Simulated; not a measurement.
# MnAl2O4 (Fd-3m): which magnetic order lies lowest, part 2 of 2

Which of a few magnetic orders of MnAl2O4 (Fd-3m) is lowest at one geometry?

DFT r²SCAN, scalar-relativistic, plane waves, PAW. Earlier steps stand in the parts before.

### Step 4. Comparison

```tsv
order	above the lowest (meV/atom)	largest moment (μB)	pressure (GPa)	gap on the mesh (eV)	order kept
ferromagnetic	5.7	3.96	0.0	2.50	yes
antiferromagnetic, in the cell as typed	0.0	3.95	-0.4	3.20	yes
no spin polarisation	596.6	0.00	-7.9	0.00	yes
```

The first row is the run of the earlier session that started with parallel moments (-1038.4645 eV/atom).

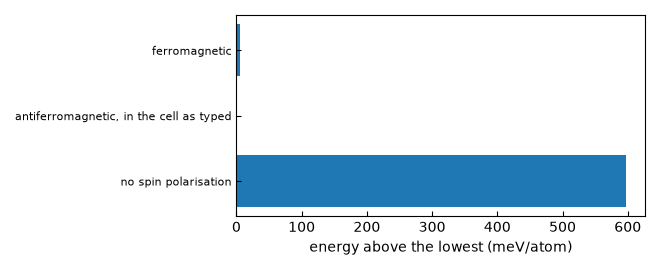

Energy of each order.

The work goes on in this order: antiferromagnetic, in the cell as typed, the lowest.

### Step 5. Seeking zero pressure in the chosen order

Contents of input.yaml:

```yaml
crystal:
  lattice:
    - [0.0, 4.0977271277, 4.0977271277]
    - [4.0977271277, 0.0, 4.0977271277]
    - [4.0977271277, 4.0977271277, 0.0]
  atoms:
    - { symbol: Mn, position: [0.75, 0.75, 0.75], spin: 4.34 }
    - { symbol: Mn, position: [0.5, 0.5, 0.5], spin: -4.34 }
    - { symbol: Al, position: [0.125, 0.125, 0.625] }
    - { symbol: Al, position: [0.625, 0.125, 0.125] }
    - { symbol: Al, position: [0.125, 0.125, 0.125] }
    - { symbol: Al, position: [0.125, 0.625, 0.125] }
    - { symbol: O, position: [0.8913126207, 0.8913126207, 0.8913126207] }
    - { symbol: O, position: [0.3586873793, 0.923937862, 0.3586873793] }
    - { symbol: O, position: [0.326062138, 0.8913126207, 0.8913126207] }
    - { symbol: O, position: [0.8913126207, 0.8913126207, 0.326062138] }
    - { symbol: O, position: [0.3586873793, 0.3586873793, 0.3586873793] }
    - { symbol: O, position: [0.8913126207, 0.326062138, 0.8913126207] }
    - { symbol: O, position: [0.3586873793, 0.3586873793, 0.923937862] }
    - { symbol: O, position: [0.923937862, 0.3586873793, 0.3586873793] }
basis:
  ecutwfc: 500
  ecutrho_ratio: 4
kpoints:
  mp_grid: { grid: [4, 4, 4] }
hamiltonian:
  xc: r2scan
scf:
  occupations: { method: gaussian, width: 0.05 }
output:
  forces: true
  stress: true
  eigenvalues: true
  populations: true
magnetization:
  spin_polarized: true
relax:
  f_tol: 0.01
  max_steps: 30
  cell: { stress_tol: 0.05 }
checkpoint:
  read: start.run
  write: ck
  compress: false
  write_wavefunctions: false
  write_every: 100000
```

start.run is the folder with the converged state of an earlier run on this cell.

Started as:

```console
> dft run input.yaml --threads 4 --pin off --max-ram 10240MiB --backend cpu --events-out ev --progress --plain --runs-dir out
```

Output:

```text
Warning: checkpoint.read: spin seed differs: saved d2dd2e2950d1…, current 1d299679fe18…; the loaded state replaces the seed-built initial guess (but the starting_ns of a DFT+U solve that opens without the state's occupation matrices), so the run may converge into the producing seed's basin, or, where the symmetry group that follows from this deck's starting moments and starting_ns does not hold the saved magnetisation, lose that magnetisation at its first build. Where atoms have moved since the state was saved, this difference can also decide whether moments are moved with them. A self-consistent run of this deck without the state starts from its starting moments and, under a DFT+U term, its starting_ns
Warning: RAYON_NUM_THREADS=4 ignored (pool sized by the plan → 4); use --threads N
Engine: dft, x86_64-unknown-linux-gnu
Pseudopotentials: kind: paw
Pseudopotential: Mn, paw, valence charge 15, recommended cutoff 500 eV (meta_gga), Mn.paw
Pseudopotential: Al, paw, valence charge 3, recommended cutoff 500 eV (meta_gga), Al.paw
Pseudopotential: O, paw, valence charge 6, recommended cutoff 500 eV (meta_gga), O.paw
Functional definition: r2SCAN
  parameter k0 = 0.174
  parameter k1 = 0.065
  parameter a1 = 4.9479
  exchange = r2scan_x(k0 = k0, k1 = k1, a1 = a1)
  correlation = r2scan_c
Crystal: 14 atoms, lattice volume = 137.613 Å³
Basis set: ecut = 500 eV, 3479 PW (Γ), exchange–correlation on 180×180×180 points (64 copies of the dense FFT grid, shifted against one another)
Bands: 64, of which v1, the nominal top of the filled ones, is band 45 counted from 1 (44 counted from 0)
Symmetry: 24 space group operations
Space group: F-43m (ITA 216), of the structure as read, at distance tolerance 5.2e-5 Å
Magnetic group: BNS 227.130 (UNI 1632), of the structure as read, at distance tolerance 5.2e-5 Å
k-points: 8 of 64 (time reversal used)
Non-local potential: Mn, projectors of the file, l = 0: 3, l = 1: 2, l = 2: 3, l = 3: 1
Non-local potential: Al, projectors of the file, l = 0: 2, l = 1: 2, l = 2: 1
Non-local potential: O, projectors of the file, l = 0: 2, l = 1: 2, l = 2: 1
PAW form: soft (Blöchl's): semilocal exchange-correlation on the pseudo side does not see the compensation charge
PAW frozen core: Mn, regenerated for the run's functional (the file was generated under x = pbe(κ = 0.804, μ = 0.2195149727645171), c = pbe(β = 0.06672455060314922))
PAW frozen core: Al, regenerated for the run's functional (the file was generated under x = pbe(κ = 0.804, μ = 0.2195149727645171), c = pbe(β = 0.06672455060314922))
PAW frozen core: O, regenerated for the run's functional (the file was generated under x = pbe(κ = 0.804, μ = 0.2195149727645171), c = pbe(β = 0.06672455060314922))
PAW one-centre angular grid: Mn, 590 points (default); XC on 160 Gauss nodes
PAW one-centre angular grid: Al, 302 points (default); XC on 160 Gauss nodes
PAW one-centre angular grid: O, 302 points (default); XC on 160 Gauss nodes
Initial density: read from a saved state, or passed on in memory by an earlier SCF of this step, an earlier step, the calling program or the single point that the run made first
Stability of the state it starts from, as read at its close in the collinear treatment: not read, because the mixer in use, unlike msr1, does not test its closes by its own steps (another_mixer); its run was given moments
Starting moments: Σ|m| = 8.68 μB on 2 of 14 sites; this step starts from the density that it was given
Initial wavefunctions: pseudopotential atomic-orbital guess
Functional: x = r2scan, c = r2scan; τ floored in thin density (d = 2e-4 eV/Å³)
iter 1 solved again at ethr=2.35e-8 eV; its pass at ethr=3.10e-3 eV (dr2=2.11e-5 eV) is discarded
SCF iter   1: F=—  HF=-14538.583508 eV  |F-HF|=—  |Δ(HF+E_count)|=         —  Δρ=1.67e-6 (↑1.66e-6 ↓1.67e-6)  dr2=8.10e-9  dr2_τ=1.31e-10  dr2_m=1.20e-9  M=0.000 μB ∫|m|=9.870 μB  β_m=0.30  ethr=2.35e-8  ⟨swp⟩=3.2  Hψ=7472  notcnv=0
preconditioner: auto → Resta (q_TF=auto, 2.542 Å⁻¹)  ε∞=4.0  [insulator: Δε(μ)=3.203 eV  Ē_g=15.696 eV  σ=0.050 eV  W_gap=1.00  n_scr=26 (ndim 8)  ℏωp=27.2 eV  f_vac=0.000  D(μ)=0.00/eV (n_scr^D=0)  ε∞_Penn≈4.0]
spin=Collinear: Resta preconditioning applied to the charge; magnetization (m = ρ↑ − ρ↓) channel mixes plain (no charge-response kernel on spin).
SCF iter   2: F=-14538.583508 eV  HF=-14538.583508 eV  |F-HF|=3.21e-9  |Δ(HF+E_count)|=   8.31e-9  Δρ=1.45e-6 (↑1.45e-6 ↓1.45e-6)  dr2=6.17e-9  dr2_τ=8.37e-11  dr2_m=8.37e-10  M=0.000 μB ∫|m|=9.870 μB  ethr=8.99e-12  ⟨swp⟩=8.1  Hψ=3841  notcnv=0
SCF 1 converged in 2 iterations: F = -14538.583508 eV  dr2 = 6.17e-9
relax step   1: F+E_penalty+E_count = -14538.58350812 eV  Δ(F+E_penalty+E_count) = +0.000e0 eV  max|allowed force component| = 1.471e-2 eV/Å  Δτ_max = 0.0000 Å  P = -0.447 GPa  Ω = 137.613 Å³  (2 SCF iters, dr2 threshold 1.00e-7 eV, accepted)
[... 12 lines left out ...]
relax step   2: F+E_penalty+E_count = -14538.58408086 eV  Δ(F+E_penalty+E_count) = -5.727e-4 eV  max|allowed force component| = 5.688e-4 eV/Å  Δτ_max = 0.0008 Å  P = -0.212 GPa  Ω = 137.433 Å³  energy of the carried Pulay correction = +1.146e-4 eV  (5 SCF iters, dr2 threshold 4.99e-7 eV, accepted)
[... 10 lines left out ...]
relax step   3: F+E_penalty+E_count = -14538.58426932 eV  Δ(F+E_penalty+E_count) = -1.885e-4 eV  max|allowed force component| = 3.847e-4 eV/Å  Δτ_max = 0.0002 Å  P = -0.003 GPa  Ω = 137.290 Å³  energy of the carried Pulay correction = +2.062e-4 eV  (5 SCF iters, dr2 threshold 1.12e-7 eV, accepted)
[... 11 lines left out ...]
relax step   4: F+E_penalty+E_count = -14538.58399234 eV  Δ(F+E_penalty+E_count) = +2.770e-4 eV  max|allowed force component| = 3.706e-4 eV/Å  Δτ_max = 0.0000 Å  P = -0.002 GPa  Ω = 137.290 Å³  stress off target by 1.83e-3 GPa  SCF on the basis re-selected at this cell (its energy is not comparable with the rows above)  (6 SCF iters)
basis re-selected at this cell: Δ(F+E_penalty+E_count) = +2.770e-4 eV, ΔP = +0.001 GPa vs the last step (what re-selecting the basis moved, of the pressure what is left beyond the Pulay correction that the steps carried, after the strain that the cell walked since its last selection, with what the two solves' SCF thresholds leave and, on support functions, any second-order correction that the steps lacked; it is no measure of the basis error at this ecutwfc). This SCF's stress stands 1.83e-3 GPa from its target on what of the cell is left free (relax.cell.stress_tol is 5.00e-2 GPa) and its largest allowed force component is 3.71e-4 eV/Å (relax.f_tol is 1.00e-2 eV/Å): within both
SCF converged after 6 iterations
Stability not checked: this state was not tested for a lower state beside it, because the mixer in use, unlike msr1, does not test its closes by its own steps (another_mixer; see scf.mixing.algorithm and scf.lower_state_search)
Magnetization: 0.0000 μB (45.0000 up, 45.0000 down)
Absolute magnetization: 9.8699 μB (∫|ρ↑−ρ↓|, with the PAW one-centre terms)
Spin contamination: 4.9722 ħ² per cell (⟨S²⟩ above its minimum at these occupations)
Per-site moments (μB) at R_I (Å): [(3.9443237151942614, 0.8263809876142598), (-3.9443236991460773, 0.8263809830467606), (-2.1573028682473995e-10, 0.7934328301260223), (-2.1573032312111268e-10, 0.7934328301260223), (-2.1573038182564247e-10, 0.7934328301260223), (-2.1573023324007455e-10, 0.7934328301260223), (0.048845085761019175, 0.7934328301260223), (-0.04884508636907373, 0.7934328315316777), (0.04884508576101935, 0.7934328301260223), (0.04884508576101969, 0.7934328301260223), (-0.04884508636907372, 0.7934328315316777), (0.04884508576101967, 0.7934328301260223), (-0.048845086369073844, 0.7934328315316777), (-0.04884508636907392, 0.7934328315316777)]
Free energy (F): -14538.583992 eV
Harris-Foulkes:  -14538.583992 eV  (|F-HF|=3.64e-12)
Internal energy: -14538.583992 eV  (E = F + TS)
E sigma→0 (E₀):  -14538.583992 eV
Fermi energy:    11.020317 eV
--- Per-component energies (eV) ---
  E_band       = -609.636528
  E_kinetic    = 2142.386878
  E_local      = -7542.367433  (includes V_loc(G=0)·N_el)
  E_nonlocal   = 925.185576
  E_hartree    = 3027.528869
  E_xc         = -961.865068
  E_vxc        = -1305.072099  (∫ρ·V_xc dr)
  E_paw        = -5812.993878  (= ΣΔE_a)
  E_vpaw       = -967.564467  (= ΣTr[D̂ρ^β])
  E_aug_tail   = 0.008145  (compensation charges beyond the density's cutoff)
  E_vtau       = 82.729352  (kinetic-family band-sum trace: ∫τ·v_τ [+ j·A + Jᵃ·Aᵃ] dr)
  E_ewald      = -6315.405035
  E_core_change = -1.062046  (= ΣΔE_core)
  E_smearing   = -0.000000  (= −TS)
  E_closure    = -0.000000  (closes the sum)
  Σ components = -14538.583992   (vs F -14538.583992, Δ=0.00e0)
--- Forces (eV/Å), atoms counted from 1 ---
  atom   1  Mn     0.00000000    -0.00000000    -0.00000000
  atom   2  Mn    -0.00000000     0.00000000     0.00000000
  atom   3  Al     0.00000004     0.00000004    -0.00000004
  atom   4  Al    -0.00000004     0.00000004     0.00000004
  atom   5  Al    -0.00000004    -0.00000004    -0.00000004
  atom   6  Al     0.00000004    -0.00000004     0.00000004
  atom   7  O      0.00037041     0.00037041     0.00037041
  atom   8  O      0.00037064    -0.00037064     0.00037064
  atom   9  O      0.00037041    -0.00037041    -0.00037041
  atom  10  O     -0.00037041    -0.00037041     0.00037041
  atom  11  O     -0.00037064    -0.00037064    -0.00037064
  atom  12  O     -0.00037041     0.00037041    -0.00037041
  atom  13  O      0.00037064     0.00037064    -0.00037064
  atom  14  O     -0.00037064     0.00037064     0.00037064
  max |Σ_I F_I| component: 2.66e-18 eV/Å
--- Stress (GPa, compression-positive) ---
       -0.001829      -0.000000      -0.000000
       -0.000000      -0.001829       0.000000
       -0.000000       0.000000      -0.001829
  P = ⅓ Tr σ = -0.0018 GPa (-0.018 kbar)
--- Band table (eV; the first three rows and the last of 16) ---
  k-point 0 ↑: bands = ["-74.2661", "-67.9781", "-41.7773", "-41.7773", "-41.7773", "-35.5312", "-35.5312", "-35.5312", "-12.2492", "-10.8997", "-10.2753", "-10.2753", "-10.2753", "-9.9330", "-9.9330", "-9.9330", "1.6188", "1.6188", "1.6188", "1.6707", "2.1787", "2.1787", "2.4043", "4.7585", "4.7585", "4.7585", "5.5377", "5.5377", "5.5377", "5.5793", "5.5793", "5.5793", "5.6704", "5.6704", "6.4899", "6.4899", "6.4899", "6.5414", "6.5414", "6.5414", "8.0924", "8.0924", "9.4154", "9.4154", "9.4154", "12.6244", "13.4932", "13.4932", "13.9607", "13.9607", "13.9607", "16.7427", "16.7427", "16.7427", "17.6604", "17.6604", "17.6604", "18.0095", "19.5085", "19.8100", "19.8100", "20.8383", "20.8383", "20.8383"]
[... 3 lines left out ...]
--- Relaxed structure (3 steps of the walk, 3 accepted, 1 SCFs on fresh bases) ---
  F+E_penalty+E_count = -14538.58399234 eV   max|allowed force component| = 3.706e-4 eV/Å   (the final SCF, on the basis selected at the relaxed cell)
  cell:  # Å, volume = 137.2897 Å³
    - [5.855697078429229e-34, 4.094517200166842, 4.094517200166842]
    - [4.094517200166842, 6.1781385898859035e-34, 4.094517200166842]
    - [4.094517200166842, 4.094517200166842, 4.900314822261305e-34]
  atoms:
    - { symbol: Mn, position: [0.75, 0.75, 0.75] }
    - { symbol: Mn, position: [0.5, 0.5, 0.5] }
    - { symbol: Al, position: [0.1250000001115268, 0.1250000001115268, 0.6249999996654199] }
    - { symbol: Al, position: [0.6249999996654199, 0.1250000001115268, 0.1250000001115268] }
    - { symbol: Al, position: [0.1250000001115268, 0.1250000001115268, 0.1250000001115268] }
    - { symbol: Al, position: [0.1250000001115268, 0.6249999996654199, 0.1250000001115268] }
    - { symbol: O, position: [0.8912417341556139, 0.8912417341556139, 0.8912417341556139] }
    - { symbol: O, position: [0.3587582666250448, 0.9237252001248657, 0.35875826662504473] }
    - { symbol: O, position: [0.32627479753315847, 0.8912417341556139, 0.8912417341556138] }
    - { symbol: O, position: [0.8912417341556139, 0.8912417341556139, 0.32627479753315847] }
    - { symbol: O, position: [0.3587582666250448, 0.3587582666250448, 0.3587582666250448] }
    - { symbol: O, position: [0.8912417341556139, 0.32627479753315847, 0.8912417341556138] }
    - { symbol: O, position: [0.3587582666250448, 0.3587582666250448, 0.9237252001248657] }
    - { symbol: O, position: [0.9237252001248657, 0.3587582666250448, 0.35875826662504473] }
--- Löwdin populations: 14 sites ---
  site symbol       q [e]    m [muB]
     0     Mn     13.6567     4.6002
     1     Mn     13.6567    -4.6002
     2     Al      1.7313    -0.0000
     3     Al      1.7313    -0.0000
     4     Al      1.7313    -0.0000
     5     Al      1.7313    -0.0000
     6      O      6.8896     0.0719
     7      O      6.8896    -0.0719
     8      O      6.8896     0.0719
     9      O      6.8896     0.0719
    10      O      6.8896    -0.0719
    11      O      6.8896     0.0719
    12      O      6.8896    -0.0719
    13      O      6.8896    -0.0719
  spilling = 0.007162 (of n_electrons = 90.000000)
```

Run time: 16 s. Hardware: 4 threads of Intel Xeon Platinum 8488C (Sapphire Rapids), shared host; peak memory 0.94 GiB.

Relaxation path:

```tsv
step	energy from step 1 (meV/atom)	largest force component (eV/Å)	pressure (GPa)	volume (Å³/atom)
1	0.0	0.015	-0.45	9.829
2	0.0	0.001	-0.21	9.817
3	-0.1	0.000	0.00	9.806
4	0.0	0.000	0.00	9.806
```

Step 1 is the start. Step 4 repeats the geometry before it on a plane-wave basis chosen anew for the final cell, which leaves the energy as it was. The run keeps the 24 symmetry operations that it found, so it can't reach a distortion that breaks them.

Result: volume 9.806 Å³/atom, pressure 0.00 GPa, mesh gap 3.21 eV, moments in the atoms' spheres Mn 3.94, -3.94 μB.

### Step 6. Results

This closing draws on all 2 parts.

| quantity | value |
| --- | --- |
| orders tried | 3 |
| lowest | antiferromagnetic, in the cell as typed |
| largest moment there | 3.95 μB |
| next above it | ferromagnetic, 5.7 meV/atom |
| volume in the chosen order | 9.81 Å³/atom at 0.00 GPa |

What this shows: Of the orders that kept their pattern, the lowest is: antiferromagnetic, in the cell as typed. The next lies 5.7 meV/atom higher. Under stress at this geometry, and so lower once relaxed: no spin polarisation (-7.9 GPa). Only these orders were tried, at zero temperature; the one found in experiment may not be among them.
